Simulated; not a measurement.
# Run report: CdSe2, single-point calculation

The run: single-point calculation of CdSe2 (Pa-3, 12 atoms in the cell). Method and program: DFT PBE, scalar-relativistic, plane waves, PAW, no spin polarisation.

The structure derives from a Materials Project entry. It belongs to a series of runs on one base structure; here: structure listed in a database for this formula (Pa-3, No. 205).

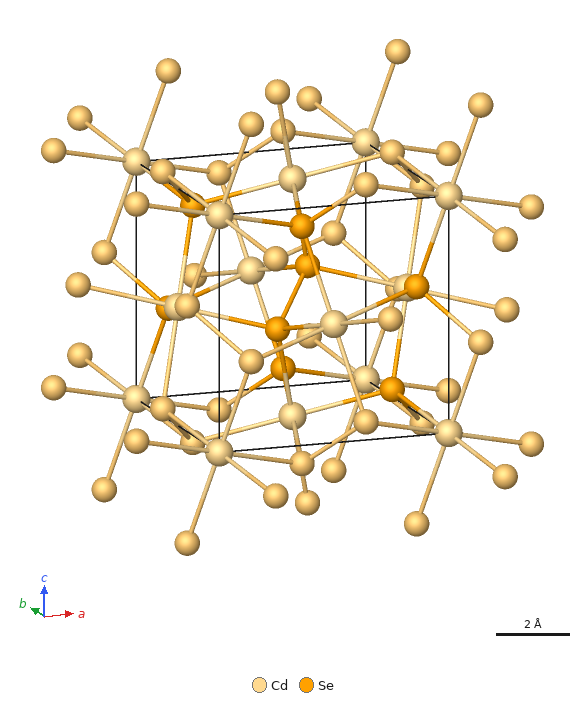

*The input geometry (ball-and-stick view of the cell of the calculation, seen at an oblique angle; neighbours outside the cell are drawn fainter).*

Near neighbours in the crystal (not all of them lie inside the picture): Cd has 6 Se at 2.85 Å; Se has 3 Cd at 2.85 Å and 1 Se at 2.40 Å.

## The input
```yaml
crystal:
  lattice:
    - [6.746917, 0.0, 0.0]
    - [0.0, 6.746917, 0.0]
    - [0.0, 0.0, 6.746917]
  atoms:
    - { symbol: Cd, position: [0.5, 0.5, 0.0] }
    - { symbol: Cd, position: [0.5, 0.0, 0.5] }
    - { symbol: Cd, position: [0.0, 0.5, 0.5] }
    - { symbol: Cd, position: [0.0, 0.0, 0.0] }
    - { symbol: Se, position: [0.102522, 0.897478, 0.397478] }
    - { symbol: Se, position: [0.897478, 0.397478, 0.102522] }
    - { symbol: Se, position: [0.397478, 0.102522, 0.897478] }
    - { symbol: Se, position: [0.602522, 0.602522, 0.602522] }
    - { symbol: Se, position: [0.897478, 0.102522, 0.602522] }
    - { symbol: Se, position: [0.102522, 0.602522, 0.897478] }
    - { symbol: Se, position: [0.602522, 0.897478, 0.102522] }
    - { symbol: Se, position: [0.397478, 0.397478, 0.397478] }
basis:
  ecutwfc: 420
kpoints:
  mp_grid: { grid: [4, 4, 4] }
hamiltonian:
  xc: pbe
scf:
  occupations: { method: gaussian, width: 0.1 }
  lower_state_search: "off"
output:
  forces: true
  stress: true
  eigenvalues: true
```

Machine: 1 thread of Intel Xeon @ 2.90GHz (Ice Lake), 192 GiB of memory available, shared host.

Launch command:
```bash
dft run input.yaml --threads 1 --pin off --max-ram 2560MiB --backend cpu --events-out ev --progress --plain --runs-dir out
```

## The program's output
```
Engine: dft, x86_64-unknown-linux-gnu
Pseudopotentials: kind: paw
Pseudopotential: Cd, paw, valence charge 20, recommended cutoff 420 eV (normal), Cd.paw
Pseudopotential: Se, paw, valence charge 16, recommended cutoff 420 eV (normal), Se.paw
Functional definition: PBE
  parameter kappa = 0.804
  parameter beta = 0.06672455060314922
  exchange = pbe_x(kappa = kappa, mu = beta*pi^2/3)
  correlation = pbe_c(beta = beta)
Crystal: 12 atoms, lattice volume = 307.126 Å³
Basis set: ecut = 420 eV, 6031 PW (Γ), exchange–correlation on 96×96×96 points (8 copies of the dense FFT grid, shifted against one another)
Bands: 125, of which v1, the nominal top of the filled ones, is band 104 counted from 1 (103 counted from 0)
Symmetry: 24 space group operations
Space group: Pa-3 (ITA 205), of the structure as read, at distance tolerance 6.7e-5 Å
k-points: 11 of 64
Non-local potential: Cd, projectors of the file, l = 0: 3, l = 1: 2, l = 2: 2, l = 3: 1
Non-local potential: Se, projectors of the file, l = 0: 2, l = 1: 2, l = 2: 3, l = 3: 1
PAW form: soft (Blöchl's): semilocal exchange-correlation on the pseudo side does not see the compensation charge
PAW one-centre angular grid: Cd, 590 points (default); XC on 64 Gauss nodes
PAW one-centre angular grid: Se, 590 points (default); XC on 64 Gauss nodes
Initial density: superposition of atomic densities (neutral atoms: chi_scale 0, normalization atom), corrected by the library's trained network
Initial wavefunctions: pseudopotential atomic-orbital guess
Functional: x = pbe(κ = 0.804, μ = 0.2195149727645171), c = pbe(β = 0.06672455060314922)
SCF iter   1: F=—  HF=-76774.535986 eV  |F-HF|=—  |Δ(HF+E_count)|=         —  Δρ=9.44e-4  dr2=2.00e-3  ethr=1.77e-3  ⟨swp⟩=5.0  Hψ=4498  notcnv=0  defer=65
preconditioner: auto → Resta (q_TF=auto, 2.557 Å⁻¹)  ε∞=4.4  [insulator: Δε(μ)=0.696 eV  Ē_g=11.339 eV  σ=0.100 eV  W_gap=1.00  n_scr=80 (ndim 8)  ℏωp=20.8 eV  f_vac=0.070  D(μ)=0.00/eV (n_scr^D=0)  ε∞_Penn≈4.4]
SCF iter   2: F=—  HF=-76774.540068 eV  |F-HF|=—  |Δ(HF+E_count)|=   4.08e-3  Δρ=5.67e-4  dr2=6.93e-4  ethr=9.63e-7  ⟨swp⟩=2.5  Hψ=2732  notcnv=0  defer=70
SCF iter   3: F=—  HF=-76774.540896 eV  |F-HF|=—  |Δ(HF+E_count)|=   8.27e-4  Δρ=1.62e-4  dr2=7.49e-5  ethr=3.33e-7  ⟨swp⟩=2.0  Hψ=1757  notcnv=0  defer=21
automatic band count: iteration 3 solves 120 bands in place of 125: the levels show a gap, and the empty bands left out lie too high to hold charge; the band table lists the bands solved (type scf.n_extra_bands for more)
SCF iter   4: F=—  HF=-76774.540861 eV  |F-HF|=—  |Δ(HF+E_count)|=   3.46e-5  Δρ=6.36e-5  dr2=1.33e-5  ethr=3.60e-8  ⟨swp⟩=2.0  Hψ=1797  notcnv=0  defer=21
SCF iter   5: F=—  HF=-76774.540869 eV  |F-HF|=—  |Δ(HF+E_count)|=   7.72e-6  Δρ=3.45e-5  dr2=2.80e-6  ethr=6.38e-9  ⟨swp⟩=2.0  Hψ=2121  notcnv=0  defer=21
SCF iter   6: F=—  HF=-76774.540870 eV  |F-HF|=—  |Δ(HF+E_count)|=   6.85e-7  Δρ=4.97e-6  dr2=1.03e-7  ethr=1.35e-9  ⟨swp⟩=2.0  Hψ=2329  notcnv=0  defer=21
SCF iter   7: F=-76774.540870 eV  HF=-76774.540870 eV  |F-HF|=2.97e-9  |Δ(HF+E_count)|=   1.11e-7  Δρ=1.32e-6  dr2=5.00e-9  ethr=4.81e-11  ⟨swp⟩=8.1  Hψ=4827  notcnv=0
SCF 1 converged in 7 iterations: F = -76774.540870 eV  dr2 = 5.00e-9
  greatest PAW one-centre occupation: 1.000 electrons in one spin orbital (limit 2), on the Cd atom at site 3 (counted from 0), in its partial waves of l = 0
SCF converged after 7 iterations
Free energy (F): -76774.540870 eV
Harris-Foulkes:  -76774.540870 eV  (|F-HF|=2.97e-9)
Internal energy: -76774.540870 eV  (E = F + TS)
E sigma→0 (E₀):  -76774.540870 eV
Entropy (-TS):   -0.000000 eV (-0.000 meV/atom)
Fermi energy:    9.289064 eV
--- Per-component energies (eV) ---
  E_band       = -4965.393858
  E_kinetic    = 2959.960297
  E_local      = -33286.613379  (includes V_loc(G=0)·N_el)
  E_nonlocal   = -4624.614549
  E_hartree    = 16035.847967
  E_xc         = -1535.860429
  E_vxc        = -1665.579901  (∫ρ·V_xc dr)
  E_paw        = -31629.802892  (= ΣΔE_a)
  E_vpaw       = -420.244920  (= ΣTr[D̂ρ^β])
  E_aug_tail   = -0.004506  (compensation charges beyond the density's cutoff)
  E_ewald      = -24693.453378
  E_smearing   = -0.000000  (= −TS)
  E_closure    = 0.000000  (closes the sum)
  Σ components = -76774.540870   (vs F -76774.540870, Δ=0.00e0)
--- Forces (eV/Å), atoms counted from 1 ---
  atom   1  Cd     0.00000000    -0.00000000     0.00000000
  atom   2  Cd     0.00000000    -0.00000000    -0.00000000
  atom   3  Cd     0.00000000    -0.00000000    -0.00000000
  atom   4  Cd     0.00000000    -0.00000000    -0.00000000
  atom   5  Se     0.00331836    -0.00331836    -0.00331836
  atom   6  Se    -0.00331836    -0.00331836     0.00331836
  atom   7  Se    -0.00331836     0.00331836    -0.00331836
  atom   8  Se     0.00331836     0.00331836     0.00331836
  atom   9  Se    -0.00331836     0.00331836     0.00331836
  atom  10  Se     0.00331836     0.00331836    -0.00331836
  atom  11  Se     0.00331836    -0.00331836     0.00331836
  atom  12  Se    -0.00331836    -0.00331836    -0.00331836
  max |Σ_I F_I| component: 9.11e-18 eV/Å
--- Stress (GPa, compression-positive) ---
       -0.092590       0.000000       0.000000
        0.000000      -0.092590       0.000000
        0.000000       0.000000      -0.092590
  P = ⅓ Tr σ = -0.0926 GPa (-0.926 kbar)
--- Band table (eV; the first three rows and the last of 11) ---
  k-point 0: bands = ["-93.3424", "-93.3424", "-93.3424", "-93.3424", "-54.4138", "-54.4138", "-54.4138", "-54.4138", "-54.4136", "-54.4136", "-54.4136", "-54.4135", "-54.4135", "-54.4135", "-54.4135", "-54.4135", "-39.1030", "-39.1030", "-39.1030", "-39.1029", "-39.0301", "-39.0299", "-39.0299", "-39.0299", "-39.0104", "-39.0104", "-39.0104", "-39.0103", "-39.0103", "-39.0102", "-39.0102", "-39.0102", "-38.9885", "-38.9885", "-38.9885", "-38.9885", "-38.9885", "-38.9884", "-38.9884", "-38.9884", "-38.8132", "-38.8132", "-38.8132", "-38.8131", "-38.8131", "-38.8131", "-38.8130", "-38.8130", "-38.8111", "-38.8111", "-38.8111", "-38.8110", "-38.8110", "-38.8110", "-38.8110", "-38.8110", "-5.7203", "-5.1765", "-5.1765", "-5.1765", "-2.7894", "-2.7894", "-2.7894", "-2.4975", "0.5064", "0.5064", "0.5064", "0.5188", "0.5188", "0.5736", "0.5736", "0.5736", "0.7186", "0.7186", "0.7186", "0.7591", "0.7591", "0.7689", "0.7689", "0.7689", "0.7785", "0.8520", "0.8520", "0.8520", "4.2294", "4.4704", "4.4704", "4.4704", "4.5976", "4.5976", "4.5976", "5.1565", "5.1565", "5.1565", "5.1976", "5.1976", "6.2447", "6.2447", "6.2447", "8.4496", "8.4496", "8.4496", "8.9473", "8.9473", "9.8718", "10.3079", "10.8114", "10.8114", "10.8114", "12.8883", "12.8883", "12.8883", "13.7484", "13.7484", "13.7484", "14.5814", "15.0888", "15.0888", "15.0888", "15.1326"]
  k-point 1: bands = ["-93.3424", "-93.3424", "-93.3424", "-93.3424", "-54.4138", "-54.4138", "-54.4138", "-54.4138", "-54.4136", "-54.4136", "-54.4136", "-54.4135", "-54.4135", "-54.4135", "-54.4135", "-54.4135", "-39.1030", "-39.1030", "-39.1030", "-39.1029", "-39.0301", "-39.0300", "-39.0300", "-39.0300", "-39.0104", "-39.0104", "-39.0104", "-39.0103", "-39.0103", "-39.0102", "-39.0102", "-39.0102", "-38.9885", "-38.9885", "-38.9885", "-38.9885", "-38.9885", "-38.9884", "-38.9884", "-38.9884", "-38.8132", "-38.8132", "-38.8132", "-38.8131", "-38.8131", "-38.8131", "-38.8131", "-38.8130", "-38.8111", "-38.8111", "-38.8111", "-38.8110", "-38.8110", "-38.8110", "-38.8110", "-38.8110", "-5.6390", "-5.2510", "-5.1600", "-5.1596", "-2.8276", "-2.8162", "-2.7922", "-2.5913", "0.5149", "0.5215", "0.5428", "0.5745", "0.5752", "0.5904", "0.6009", "0.6290", "0.7094", "0.7211", "0.7212", "0.7488", "0.7538", "0.7559", "0.7568", "0.7688", "0.7714", "0.8150", "0.8279", "0.8281", "3.9645", "3.9658", "3.9819", "4.1999", "4.5859", "4.8742", "4.9303", "5.2600", "5.2894", "5.4808", "5.5913", "6.0118", "6.2113", "6.4036", "6.6085", "8.0988", "8.2317", "8.2469", "8.5792", "8.9020", "9.6452", "10.4072", "10.5811", "10.6019", "11.2737", "12.1876", "12.5138", "12.5812", "13.6944", "13.9238", "13.9498", "14.4259", "14.5695", "14.9301", "15.0192", "15.1226"]
  k-point 2: bands = ["-93.3424", "-93.3424", "-93.3424", "-93.3424", "-54.4138", "-54.4138", "-54.4138", "-54.4138", "-54.4135", "-54.4135", "-54.4135", "-54.4135", "-54.4135", "-54.4135", "-54.4135", "-54.4135", "-39.1030", "-39.1030", "-39.1029", "-39.1029", "-39.0300", "-39.0300", "-39.0300", "-39.0300", "-39.0103", "-39.0103", "-39.0103", "-39.0103", "-39.0102", "-39.0102", "-39.0102", "-39.0102", "-38.9885", "-38.9885", "-38.9885", "-38.9885", "-38.9884", "-38.9884", "-38.9884", "-38.9884", "-38.8132", "-38.8132", "-38.8131", "-38.8131", "-38.8131", "-38.8131", "-38.8131", "-38.8131", "-38.8111", "-38.8111", "-38.8111", "-38.8111", "-38.8110", "-38.8110", "-38.8110", "-38.8110", "-5.4421", "-5.4421", "-5.1427", "-5.1427", "-2.8526", "-2.8526", "-2.7392", "-2.7392", "0.5228", "0.5228", "0.5852", "0.5852", "0.6556", "0.6556", "0.6838", "0.6838", "0.7203", "0.7203", "0.7261", "0.7261", "0.7304", "0.7304", "0.7373", "0.7373", "0.7692", "0.7692", "0.7969", "0.7969", "3.7821", "3.7821", "3.8872", "3.8872", "4.6076", "4.6076", "5.3650", "5.3650", "5.6437", "5.6437", "6.0826", "6.0826", "6.7335", "6.7335", "7.3930", "7.3930", "7.5471", "7.5471", "8.7711", "8.7711", "10.0493", "10.0493", "10.3605", "10.3605", "11.7836", "11.7836", "11.9628", "11.9628", "13.5084", "13.5084", "14.3924", "14.3924", "14.9155", "14.9155", "15.4348", "15.4348"]
  k-point 10: bands = ["-93.3424", "-93.3424", "-93.3424", "-93.3424", "-54.4138", "-54.4138", "-54.4138", "-54.4138", "-54.4136", "-54.4136", "-54.4136", "-54.4136", "-54.4135", "-54.4135", "-54.4135", "-54.4135", "-39.1030", "-39.1030", "-39.1030", "-39.1030", "-39.0300", "-39.0300", "-39.0300", "-39.0300", "-39.0104", "-39.0104", "-39.0104", "-39.0104", "-39.0102", "-39.0102", "-39.0102", "-39.0102", "-38.9885", "-38.9885", "-38.9885", "-38.9885", "-38.9884", "-38.9884", "-38.9884", "-38.9884", "-38.8131", "-38.8131", "-38.8131", "-38.8131", "-38.8131", "-38.8131", "-38.8131", "-38.8131", "-38.8111", "-38.8111", "-38.8111", "-38.8111", "-38.8110", "-38.8110", "-38.8110", "-38.8110", "-5.2233", "-5.2233", "-5.2233", "-5.2233", "-2.9831", "-2.9831", "-2.9831", "-2.9831", "0.4843", "0.4843", "0.4843", "0.4843", "0.6330", "0.6330", "0.6330", "0.6330", "0.7289", "0.7289", "0.7289", "0.7289", "0.7591", "0.7591", "0.7591", "0.7591", "0.9022", "0.9022", "0.9022", "0.9022", "4.2662", "4.2662", "4.2662", "4.2662", "4.5127", "4.5127", "4.5127", "4.5127", "7.0609", "7.0609", "7.0609", "7.0609", "7.0790", "7.0790", "7.0790", "7.0790", "7.0941", "7.0941", "7.0941", "7.0941", "10.7190", "10.7190", "10.7190", "10.7190", "11.2046", "11.2046", "11.2046", "11.2046", "13.0001", "13.0001", "13.0001", "13.0001", "15.3132", "15.3132", "15.3132", "15.3132"]
```

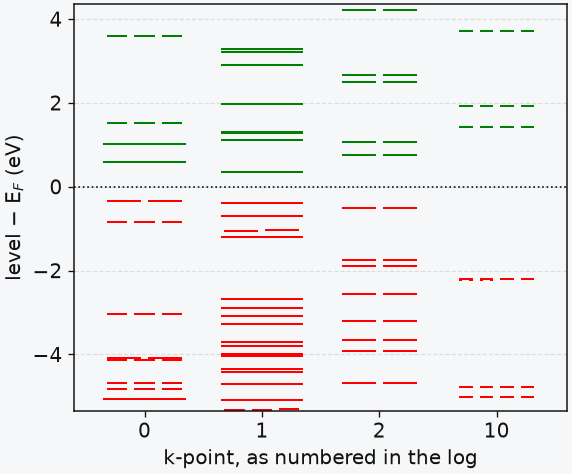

*Kohn–Sham levels near the Fermi level (dotted) at the few k-points that the log prints; levels within 0.02 eV of each other stand side by side.*

Among these points the highest filled and lowest empty levels are 0.70 eV apart, which is the gap on the mesh.

## Summary

| quantity | value |
| --- | --- |
| outcome | converged |
| space group (tolerance 0.01 Å) | Pa-3 (205) |
| electrons treated | 208 |
| free energy | −76774.5409 eV |
| Fermi energy | 9.289 eV |
| gap on the k-point mesh | 0.70 eV |
| pressure | −0.09 GPa |
| largest force (length of the vector) | 0.006 eV/Å |
| wall time | 19 s |
| peak memory | 0.76 GiB |
